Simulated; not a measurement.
# Bands by layer and vacuum level of trilayer T-SnSe2

Aim: the bands that angle-resolved photoemission would see on trilayer T-SnSe2, and the vacuum level. Spin–orbit coupling is left out of the bands unless a step names it.

Calculated with an electronic-structure code; DFT, PBEsol, plane-wave PAW, default files, scalar-relativistic.

### 1. The structure

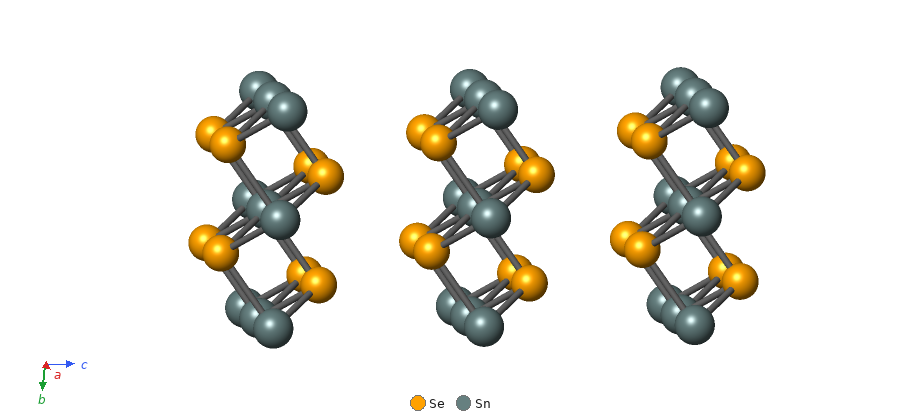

The cell as given, from the side, with the c axis across the page (selenium orange, tin teal). 2×2×1 cells are drawn. Some periodic images of atoms are drawn too.

The cell holds 9 atoms: 6 Se and 3 Sn. Its edges and angles: a = 3.811 Å, b = 3.811 Å, c = 30.328 Å, α = 90.0°, β = 90.0°, γ = 120.0°. It derives from SnSe2. How the cell was made: sheets cut from a layered crystal; 3 sheets; fields of 0 to 0.4 V/Å follow. Regions: L1, 1 atom (1 Se); L2, 1 atom (1 Sn); L3, 1 atom (1 Se); mid, 1 atom (1 Sn); rest, 5 atoms (4 Se and 1 Sn). Vacuum lies along c.

Structure file:

```cif
data_structure
_symmetry_space_group_name_H-M 'P 1'
_symmetry_Int_Tables_number 1
_cell_length_a 3.8110
_cell_length_b 3.8110
_cell_length_c 30.3277
_cell_angle_alpha 90.000
_cell_angle_beta 90.000
_cell_angle_gamma 120.000
_cell_volume 381.46
loop_
_atom_site_label
_atom_site_type_symbol
_atom_site_fract_x
_atom_site_fract_y
_atom_site_fract_z
_atom_site_occupancy
Se1 Se 0.33333 0.66667 0.75270 1
Sn2 Sn 0.00000 0.00000 0.70232 1
Se3 Se 0.66667 0.33333 0.65194 1
Se4 Se 0.33333 0.66667 0.55038 1
Sn5 Sn 0.00000 0.00000 0.50000 1
Se6 Se 0.66667 0.33333 0.44962 1
Se7 Se 0.33333 0.66667 0.34806 1
Sn8 Sn 0.00000 0.00000 0.29768 1
Se9 Se 0.66667 0.33333 0.24730 1
```

### 2. Relaxing the atoms

Levels and vacuum steps follow bond lengths, so the atoms are relaxed first. A dispersion term is on, which sets the spacing of the sheets.

File input.yaml:

```yaml
crystal:
  lattice:
    - [3.811, 0.0, 0.0]
    - [-1.9055, 3.300422814, 0.0]
    - [0.0, 0.0, 30.327728]
  atoms:
    - { symbol: Se, position: [0.333333333, 0.666666667, 0.752701554] }
    - { symbol: Sn, position: [0.0, 0.0, 0.702323102] }
    - { symbol: Se, position: [0.666666667, 0.333333333, 0.651944649] }
    - { symbol: Se, position: [0.333333333, 0.666666667, 0.550378452] }
    - { symbol: Sn, position: [0.0, 0.0, 0.5] }
    - { symbol: Se, position: [0.666666667, 0.333333333, 0.449621548] }
    - { symbol: Se, position: [0.333333333, 0.666666667, 0.348055351] }
    - { symbol: Sn, position: [0.0, 0.0, 0.297676898] }
    - { symbol: Se, position: [0.666666667, 0.333333333, 0.247298446] }
kpoints:
  mp_grid: { grid: [6, 6, 1] }
scf:
  occupations: { method: fermi_dirac, width: 0.02 }
  n_extra_bands: 9
hamiltonian:
  xc: pbesol
  pseudopotentials: { kind: paw }
  dispersion: d3bj
output:
  forces: true
  write_potential: true
  volumetric_format: []
relax:
  f_tol: 0.03
  max_steps: 45
```

Started as:

```sh
$ dft run input.yaml --threads 4 --pin off --max-ram 11264MiB --backend cpu --events-out ev --progress --plain --runs-dir out
```

Numbers of over 12 decimals in the logs are rounded to 6 here.

What it wrote:

```text
scf.n_extra_bands = 9 over 69 filled bands (N_el = 138.0): the run solves 78 bands
Engine: dft, x86_64-unknown-linux-gnu
Pseudopotentials: kind: paw
Pseudopotential: Se, paw, valence charge 16, recommended cutoff 420 eV (normal), Se.paw
Pseudopotential: Sn, paw, valence charge 14, recommended cutoff 420 eV (normal), Sn.paw
Functional definition: PBEsol
  exchange = pbesol_x
  correlation = pbesol_c
Crystal: 9 atoms, lattice volume = 381.459 Å³
Basis set: ecut = 420 eV, 7481 PW (Γ), exchange–correlation on 54×54×432 points (8 copies of the dense FFT grid, shifted against one another)
Bands: 78, of which v1, the nominal top of the filled ones, is band 69 counted from 1 (68 counted from 0)
Symmetry: 12 space group operations
Space group: P-3m1 (ITA 164), of the structure as read, at distance tolerance 7.3e-5 Å
k-points: 7 of 36
Non-local potential: Se, projectors of the file, l = 0: 2, l = 1: 2, l = 2: 3, l = 3: 1
Non-local potential: Sn, projectors of the file, l = 0: 2, l = 1: 2, l = 2: 2, l = 3: 2
PAW form: soft (Blöchl's): semilocal exchange-correlation on the pseudo side does not see the compensation charge
PAW frozen core: Se, regenerated for the run's functional, and the local potential with it (the file was generated under x = pbe(κ = 0.804, μ = 0.219515), c = pbe(β = 0.066725))
PAW frozen core: Sn, regenerated for the run's functional, and the local potential with it (the file was generated under x = pbe(κ = 0.804, μ = 0.219515), c = pbe(β = 0.066725))
PAW one-centre angular grid: Se, 590 points (default); XC on 64 Gauss nodes
PAW one-centre angular grid: Sn, 590 points (default); XC on 64 Gauss nodes
Initial density: superposition of atomic densities (neutral atoms: chi_scale 0, normalization atom), corrected by the library's trained network
Initial wavefunctions: pseudopotential atomic-orbital guess
Functional: x = pbesol(κ = 0.804, μ = 0.123457), c = pbesol(β = 0.046)
SCF iter   1: F=—  HF=-50400.053751 eV  |F-HF|=—  |Δ(HF+E_count)|=         —  Δρ=1.85e-3  dr2=1.88e-2  ethr=1.77e-3  ⟨swp⟩=8.0  Hψ=2152  notcnv=0
preconditioner: auto → Resta (q_TF=auto, 2.303 Å⁻¹)  ε∞=2.2  [insulator: Δε(μ)=0.822 eV  Ē_g=15.135 eV  σ=0.020 eV  W_gap=1.00  n_scr=100 (ndim 8)  ℏωp=16.8 eV  f_vac=0.411  D(μ)=0.00/eV (n_scr^D=0)  ε∞_Penn≈2.2  vacuum switching on, ρ_ref=1.7e-2 e/Å³]
SCF iter   2: F=—  HF=-50400.044414 eV  |F-HF|=—  |Δ(HF+E_count)|=   9.34e-3  Δρ=9.73e-4  dr2=1.59e-2  ethr=1.36e-5  ⟨swp⟩=3.7  Hψ=1429  notcnv=0  defer=22
SCF iter   3: F=—  HF=-50400.044227 eV  |F-HF|=—  |Δ(HF+E_count)|=   1.88e-4  Δρ=6.78e-4  dr2=1.33e-2  ethr=1.16e-5  ⟨swp⟩=2.3  Hψ=645  notcnv=0  defer=22
SCF iter   4: F=—  HF=-50400.043197 eV  |F-HF|=—  |Δ(HF+E_count)|=   1.03e-3  Δρ=2.37e-4  dr2=1.27e-4  ethr=9.62e-6  ⟨swp⟩=2.0  Hψ=640  notcnv=0  defer=22
SCF iter   5: F=—  HF=-50400.043301 eV  |F-HF|=—  |Δ(HF+E_count)|=   1.03e-4  Δρ=9.04e-5  dr2=2.15e-5  ethr=9.24e-8  ⟨swp⟩=2.0  Hψ=955  notcnv=0  defer=22
SCF iter   6: F=-50400.043320 eV  HF=-50400.043319 eV  |F-HF|=9.33e-7  |Δ(HF+E_count)|=   1.84e-5  Δρ=1.60e-5  dr2=1.01e-6  ethr=1.56e-8  ⟨swp⟩=11.9  Hψ=4917  notcnv=0
SCF 1 converged in 6 iterations: F = -50400.043320 eV  dr2 = 1.01e-6
  greatest PAW one-centre occupation: 1.000 electrons in one spin orbital (limit 2), on the Se atom at site 5 (counted from 0), in its partial waves of l = 2
relax step   1: F+E_penalty+E_count = -50400.04332000 eV  Δ(F+E_penalty+E_count) = +0.000e0 eV  max|allowed force component| = 6.298e-1 eV/Å  Δτ_max = 0.0000 Å  (6 SCF iters, dr2 threshold 2.25e-5 eV, accepted)
Initial density: handed on by an earlier stage of this run
Initial wavefunctions: those handed on with the density
iter 1 solved again at ethr=7.76e-5 eV; its pass at ethr=3.10e-3 eV (dr2=1.07e-1 eV) is discarded
SCF iter   1: F=—  HF=-50399.982466 eV  |F-HF|=—  |Δ(HF+E_count)|=         —  Δρ=5.45e-3  dr2=1.06e-1  ethr=7.76e-5  ⟨swp⟩=2.0  Hψ=1929  notcnv=0  defer=21
preconditioner: auto → Resta (q_TF=auto, 2.303 Å⁻¹)  ε∞=2.3  [insulator: Δε(μ)=0.286 eV  Ē_g=14.755 eV  σ=0.020 eV  W_gap=1.00  n_scr=100 (ndim 8)  ℏωp=16.8 eV  f_vac=0.400  D(μ)=0.02/eV (n_scr^D=0)  ε∞_Penn≈2.3  vacuum switching on, ρ_ref=1.6e-2 e/Å³]
SCF iter   2: F=—  HF=-50399.955230 eV  |F-HF|=—  |Δ(HF+E_count)|=   2.72e-2  Δρ=2.63e-3  dr2=2.89e-2  ethr=7.65e-5  ⟨swp⟩=2.0  Hψ=664  notcnv=0  defer=21
SCF iter   3: F=—  HF=-50399.961160 eV  |F-HF|=—  |Δ(HF+E_count)|=   5.93e-3  Δρ=1.68e-3  dr2=1.59e-1  ethr=2.09e-5  ⟨swp⟩=3.0  Hψ=759  notcnv=0  defer=21  recentre
SCF iter   4: F=—  HF=-50399.948483 eV  |F-HF|=—  |Δ(HF+E_count)|=   1.27e-2  Δρ=3.97e-4  dr2=1.21e-3  ethr=2.09e-5  ⟨swp⟩=2.9  Hψ=664  notcnv=0  defer=21
SCF iter   5: F=—  HF=-50399.948618 eV  |F-HF|=—  |Δ(HF+E_count)|=   1.35e-4  Δρ=1.66e-4  dr2=8.43e-5  ethr=8.76e-7  ⟨swp⟩=1.7  Hψ=668  notcnv=0  defer=21
SCF iter   6: F=-50399.948619 eV  HF=-50399.948634 eV  |F-HF|=1.49e-5  |Δ(HF+E_count)|=   1.56e-5  Δρ=2.78e-5  dr2=1.79e-5  ethr=1.80e-8  ⟨swp⟩=12.9  Hψ=5605  notcnv=0
SCF 2 converged in 6 iterations: F = -50399.948619 eV  dr2 = 1.79e-5
  greatest PAW one-centre occupation: 1.000 electrons in one spin orbital (limit 2), on the Se atom at site 6 (counted from 0), in its partial waves of l = 2
relax step   2: F+E_penalty+E_count = -50399.94861871 eV  Δ(F+E_penalty+E_count) = +9.470e-2 eV  max|allowed force component| = 8.233e-1 eV/Å  Δτ_max = 0.1945 Å  (6 SCF iters, dr2 threshold 2.48e-5 eV, rejected (line search))
SCF iter   1: F=—  HF=-50400.166074 eV  |F-HF|=—  |Δ(HF+E_count)|=         —  Δρ=3.12e-3  dr2=3.67e-2  ethr=2.60e-4  ⟨swp⟩=5.0  Hψ=1246  notcnv=0  defer=22
preconditioner: auto → Resta (q_TF=auto, 2.303 Å⁻¹)  ε∞=2.2  [insulator: Δε(μ)=0.624 eV  Ē_g=15.019 eV  σ=0.020 eV  W_gap=1.00  n_scr=100 (ndim 8)  ℏωp=16.8 eV  f_vac=0.406  D(μ)=0.00/eV (n_scr^D=0)  ε∞_Penn≈2.2  vacuum switching on, ρ_ref=1.6e-2 e/Å³]
SCF iter   2: F=—  HF=-50400.155945 eV  |F-HF|=—  |Δ(HF+E_count)|=   1.01e-2  Δρ=1.50e-3  dr2=8.38e-3  ethr=2.66e-5  ⟨swp⟩=2.1  Hψ=791  notcnv=0  defer=22
SCF iter   3: F=—  HF=-50400.154081 eV  |F-HF|=—  |Δ(HF+E_count)|=   1.86e-3  Δρ=3.28e-4  dr2=3.84e-3  ethr=6.07e-6  ⟨swp⟩=2.0  Hψ=733  notcnv=0  defer=22
SCF iter   4: F=—  HF=-50400.153810 eV  |F-HF|=—  |Δ(HF+E_count)|=   2.71e-4  Δρ=2.18e-4  dr2=1.37e-3  ethr=2.79e-6  ⟨swp⟩=2.0  Hψ=635  notcnv=0  defer=22
SCF iter   5: F=—  HF=-50400.153706 eV  |F-HF|=—  |Δ(HF+E_count)|=   1.04e-4  Δρ=9.43e-5  dr2=8.62e-5  ethr=9.92e-7  ⟨swp⟩=2.0  Hψ=582  notcnv=0  defer=22
SCF iter   6: F=—  HF=-50400.153803 eV  |F-HF|=—  |Δ(HF+E_count)|=   9.67e-5  Δρ=2.75e-5  dr2=5.28e-6  ethr=6.24e-8  ⟨swp⟩=2.0  Hψ=665  notcnv=0  defer=22
SCF iter   7: F=—  HF=-50400.153804 eV  |F-HF|=—  |Δ(HF+E_count)|=   8.46e-7  Δρ=6.10e-6  dr2=1.76e-7  ethr=3.83e-9  ⟨swp⟩=2.0  Hψ=669  notcnv=0  defer=22
SCF iter   8: F=-50400.153804 eV  HF=-50400.153804 eV  |F-HF|=4.41e-8  |Δ(HF+E_count)|=   1.66e-7  Δρ=1.80e-6  dr2=5.82e-8  ethr=7.25e-11  ⟨swp⟩=9.9  Hψ=3672  notcnv=0
SCF 3 converged in 8 iterations: F = -50400.153804 eV  dr2 = 5.82e-8
relax step   3: F+E_penalty+E_count = -50400.15380401 eV  Δ(F+E_penalty+E_count) = -1.105e-1 eV  max|allowed force component| = 6.624e-2 eV/Å  Δτ_max = 0.0936 Å  (8 SCF iters, accepted)
[...]
relax step   4: F+E_penalty+E_count = -50400.18213940 eV  Δ(F+E_penalty+E_count) = -2.834e-2 eV  max|allowed force component| = 4.773e-2 eV/Å  Δτ_max = 0.0974 Å  (7 SCF iters, accepted)
[...]
relax step   5: F+E_penalty+E_count = -50400.21383743 eV  Δ(F+E_penalty+E_count) = -3.170e-2 eV  max|allowed force component| = 3.497e-2 eV/Å  Δτ_max = 0.1461 Å  (8 SCF iters, accepted)
[...]
relax step   6: F+E_penalty+E_count = -50400.22601382 eV  Δ(F+E_penalty+E_count) = -1.218e-2 eV  max|allowed force component| = 2.371e-2 eV/Å  Δτ_max = 0.1950 Å  (8 SCF iters, accepted)
SCF iter   1: F=—  HF=-50400.228260 eV  |F-HF|=—  |Δ(HF+E_count)|=         —  Δρ=1.64e-3  dr2=5.95e-3  ethr=4.25e-5  ⟨swp⟩=5.9  Hψ=1296  notcnv=0  defer=24
preconditioner: auto → Resta (q_TF=auto, 2.303 Å⁻¹)  ε∞=2.2  [insulator: Δε(μ)=0.600 eV  Ē_g=15.056 eV  σ=0.020 eV  W_gap=1.00  n_scr=100 (ndim 8)  ℏωp=16.8 eV  f_vac=0.429  D(μ)=0.00/eV (n_scr^D=0)  ε∞_Penn≈2.2  vacuum switching on, ρ_ref=1.6e-2 e/Å³]
SCF iter   2: F=—  HF=-50400.227430 eV  |F-HF|=—  |Δ(HF+E_count)|=   8.30e-4  Δρ=7.96e-4  dr2=3.68e-3  ethr=4.31e-6  ⟨swp⟩=1.4  Hψ=653  notcnv=0  defer=24
SCF iter   3: F=—  HF=-50400.227833 eV  |F-HF|=—  |Δ(HF+E_count)|=   4.03e-4  Δρ=6.19e-4  dr2=1.03e-2  ethr=2.66e-6  ⟨swp⟩=2.6  Hψ=649  notcnv=0  defer=24  recentre
SCF iter   4: F=—  HF=-50400.226960 eV  |F-HF|=—  |Δ(HF+E_count)|=   8.73e-4  Δρ=1.46e-4  dr2=7.03e-5  ethr=2.66e-6  ⟨swp⟩=2.3  Hψ=637  notcnv=0  defer=24
SCF iter   5: F=—  HF=-50400.227063 eV  |F-HF|=—  |Δ(HF+E_count)|=   1.04e-4  Δρ=4.26e-5  dr2=3.54e-6  ethr=5.10e-8  ⟨swp⟩=2.4  Hψ=701  notcnv=0  defer=24
SCF iter   6: F=—  HF=-50400.227064 eV  |F-HF|=—  |Δ(HF+E_count)|=   6.70e-7  Δρ=1.20e-5  dr2=4.60e-7  ethr=2.56e-9  ⟨swp⟩=2.0  Hψ=786  notcnv=0  defer=24
SCF iter   7: F=-50400.227064 eV  HF=-50400.227064 eV  |F-HF|=5.49e-9  |Δ(HF+E_count)|=   1.36e-7  Δρ=2.44e-6  dr2=3.68e-8  ethr=7.25e-11  ⟨swp⟩=10.1  Hψ=4537  notcnv=0
SCF 7 converged in 7 iterations: F = -50400.227064 eV  dr2 = 3.68e-8
relax step   7: F+E_penalty+E_count = -50400.22706406 eV  Δ(F+E_penalty+E_count) = -1.050e-3 eV  max|allowed force component| = 2.438e-3 eV/Å  Δτ_max = 0.0390 Å  (7 SCF iters, accepted)
NSCF: frozen V_eff on 7 k-points
the band table was solved once a step of the walk had ended and its energy, with any forces and stress, was formed, with the checks that follow a solve (2505 applications of the Hamiltonian). They found nothing against the state; the energy, forces and stress were not computed again (output.eigenvalues in the input reference)
WARN: The output density's exchange-correlation potential varies sharply where the density is thin. Do not read a vacuum level from v_tot or v_xc, or from such a field of the output density. On a cell that repeats whose density bears no net charge and no dipole along the vacuum's axis use v_es (v_loc + v_h of the components); under efield.dipole_correction with no amplitude use v_es + v_field, which holds any externa [...]
SCF converged after 7 iterations
Free energy (F): -50400.227064 eV
Harris-Foulkes:  -50400.227064 eV  (|F-HF|=5.49e-9)
Internal energy: -50400.227064 eV  (E = F + TS)
E sigma→0 (E₀):  -50400.227064 eV
Entropy (-TS):   -0.000000 eV (-0.000 meV/atom)
Fermi energy:    2.982738 eV
--- Per-component energies (eV) ---
  E_band       = -3344.656881
  E_kinetic    = 1277.443285
  E_local      = -154252.317212  (includes V_loc(G=0)·N_el)
  E_nonlocal   = -3643.294041
  E_hartree    = 76964.534588
  E_xc         = -1755.198320
  E_vxc        = -877.134700  (∫ρ·V_xc dr)
  E_paw        = -23415.847218  (= ΣΔE_a)
  E_vpaw       = 221.598873  (= ΣTr[D̂ρ^β])
  E_aug_tail   = -0.003697  (compensation charges beyond the density's cutoff)
  E_ewald      = 54420.275833
  E_disp       = -2.725505  (pairwise vdW)
  E_core_change = 6.905222  (= ΣΔE_core)
  E_smearing   = -0.000000  (= −TS)
  E_closure    = 0.000000  (closes the sum)
  Σ components = -50400.227064   (vs F -50400.227064, Δ=0.00e0)
--- Forces (eV/Å), atoms counted from 1 ---
  atom   1  Se    -0.00000000     0.00000000    -0.00109374
  atom   2  Sn     0.00000000     0.00000000    -0.00134118
  atom   3  Se    -0.00000000    -0.00000000     0.00243800
  atom   4  Se    -0.00000000     0.00000000    -0.00231504
  atom   5  Sn     0.00000000     0.00000000     0.00000000
  atom   6  Se     0.00000000     0.00000000     0.00231504
  atom   7  Se    -0.00000000     0.00000000    -0.00243800
  atom   8  Sn     0.00000000     0.00000000     0.00134118
  atom   9  Se    -0.00000000    -0.00000000     0.00109374
  max |Σ_I F_I| component: 2.72e-17 eV/Å
--- Band table (eV; the first three rows and the last of 7) ---
  k-point 0: bands = [... 65 lower, 2.3379, 2.3379, 2.4309, 2.4309, 3.6829, 4.3980, 5.0220, 5.4355, ... 5 higher]
  k-point 1: bands = [... 65 lower, 2.1280, 2.4011, 2.5732, 2.6793, 4.3491, 4.7019, 5.0046, 6.1696, ... 5 higher]
  k-point 2: bands = [... 65 lower, 1.8172, 2.1822, 2.1915, 2.4512, 3.4299, 3.8964, 4.1639, 6.4445, ... 5 higher]
  k-point 6: bands = [... 65 lower, 1.5587, 1.5587, 2.2801, 2.2801, 3.4963, 4.2265, 4.9522, 7.1273, ... 5 higher]
--- Relaxed structure (7 steps of the walk, 6 accepted, 0 SCFs on fresh bases) ---
  F+E_penalty+E_count = -50400.22706406 eV   max|allowed force component| = 2.438e-3 eV/Å
  atoms:
    - { symbol: Se, position: [0.333333, 0.666667, 0.740054] }
    - { symbol: Sn, position: [0, 0, 0.688090] }
    - { symbol: Se, position: [0.666667, 0.333333, 0.635965] }
    - { symbol: Se, position: [0.333333, 0.666667, 0.551991] }
    - { symbol: Sn, position: [0, 0, 0.500000] }
    - { symbol: Se, position: [0.666667, 0.333333, 0.448009] }
    - { symbol: Se, position: [0.333333, 0.666667, 0.364035] }
    - { symbol: Sn, position: [0, 0, 0.311910] }
    - { symbol: Se, position: [0.666667, 0.333333, 0.259946] }
```

Run time: 51 s. Hardware: 4 threads of Intel Xeon at 2.50GHz (Skylake/Cascade Lake), shared host; peak memory 1 GiB; 2.9 min of CPU time.

Relaxation path:

| step | energy less that of the first step (eV) | largest force component (eV/Å) |
| --- | --- | --- |
| 1 | 0.0000 | 0.6298 |
| 2 | 0.0947 | 0.8233 |
| 3 | -0.1105 | 0.0662 |
| 4 | -0.1388 | 0.0477 |
| 5 | -0.1705 | 0.0350 |
| 6 | -0.1827 | 0.0237 |
| 7 | -0.1837 | 0.0024 |

Relaxation step 2 was tried and not accepted.

The run keeps the 12 symmetry operations that it works with, so distortions that break them were not tested.

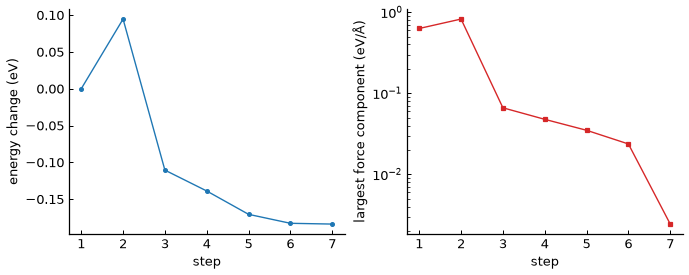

Energy and largest force along the relaxation.

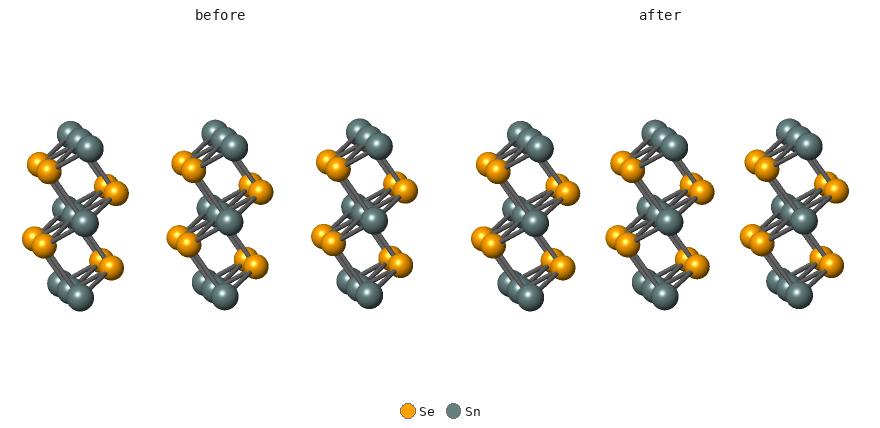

The structure before and after the relaxation, drawn at the same scale.

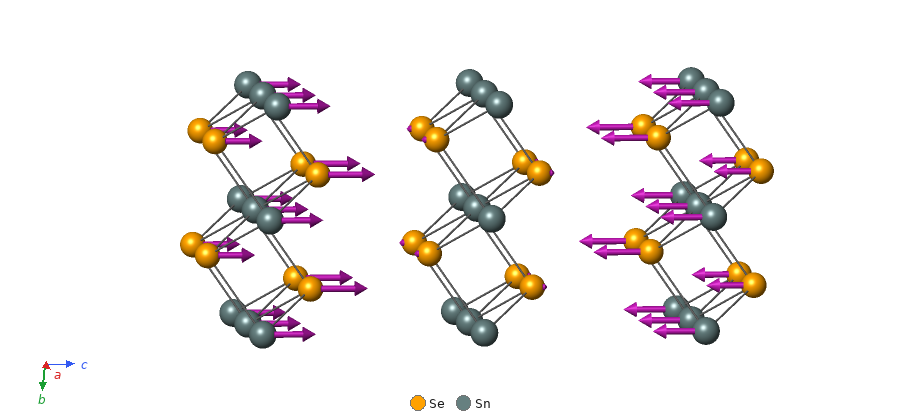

Displacements in the relaxation, exaggerated; the longest in the cell stands for 0.48 Å. 2×2×1 cells are drawn. Some periodic images of atoms are drawn too.

The atoms that moved most (Å):

| atom | dx | dy | dz | length |
| --- | --- | --- | --- | --- |
| Se3 | 0.000 | 0.000 | -0.485 | 0.485 |
| Se7 | 0.000 | 0.000 | 0.485 | 0.485 |
| Sn2 | 0.000 | 0.000 | -0.432 | 0.432 |
| Sn8 | 0.000 | 0.000 | 0.432 | 0.432 |
| Se1 | 0.000 | 0.000 | -0.384 | 0.384 |
| Se9 | 0.000 | 0.000 | 0.384 | 0.384 |
| Se6 | 0.000 | 0.000 | -0.049 | 0.049 |
| Se4 | 0.000 | 0.000 | 0.049 | 0.049 |

Final coordinates:

```cif
data_structure
_symmetry_space_group_name_H-M 'P 1'
_symmetry_Int_Tables_number 1
_cell_length_a 3.8110
_cell_length_b 3.8110
_cell_length_c 30.3277
_cell_angle_alpha 90.000
_cell_angle_beta 90.000
_cell_angle_gamma 120.000
_cell_volume 381.46
loop_
_atom_site_label
_atom_site_type_symbol
_atom_site_fract_x
_atom_site_fract_y
_atom_site_fract_z
_atom_site_occupancy
Se1 Se 0.33333 0.66667 0.74005 1
Sn2 Sn 0.00000 0.00000 0.68809 1
Se3 Se 0.66667 0.33333 0.63596 1
Se4 Se 0.33333 0.66667 0.55199 1
Sn5 Sn 0.00000 0.00000 0.50000 1
Se6 Se 0.66667 0.33333 0.44801 1
Se7 Se 0.33333 0.66667 0.36404 1
Sn8 Sn 0.00000 0.00000 0.31191 1
Se9 Se 0.66667 0.33333 0.25995 1
```

This step gave:

```
free energy                                                         : -50400.2271 eV
Fermi energy                                                        : 2.983 eV
symmetry operations                                                 : 12
gap on the k-mesh                                                   : 0.5963 eV
ionisation potential, upper face                                    : 5.790 eV
upper vacuum level less the lowest empty level (Kohn–Sham affinity) : 5.194 eV
ionisation potential, lower face                                    : 5.790 eV
```

The relaxation ends 20 meV an atom lower, with a largest force component of 0.0024 eV/Å.

[end of part 1 of 4]

[Logs are printed without paths, hosts, clocks, repeated set-up lines and the standing remarks that a program may print on its own settings, such as how far it seeks lower states.]

[Hosts, paths, dates, database ids (printed as entryN), source tags and the programs' standing remarks are cut or masked in the printed files.]

[Maps of the electrostatic potential energy from the program leave out the sawtooth potential of an applied field or a dipole correction, so their vacuum need not be flat; work functions include it.]
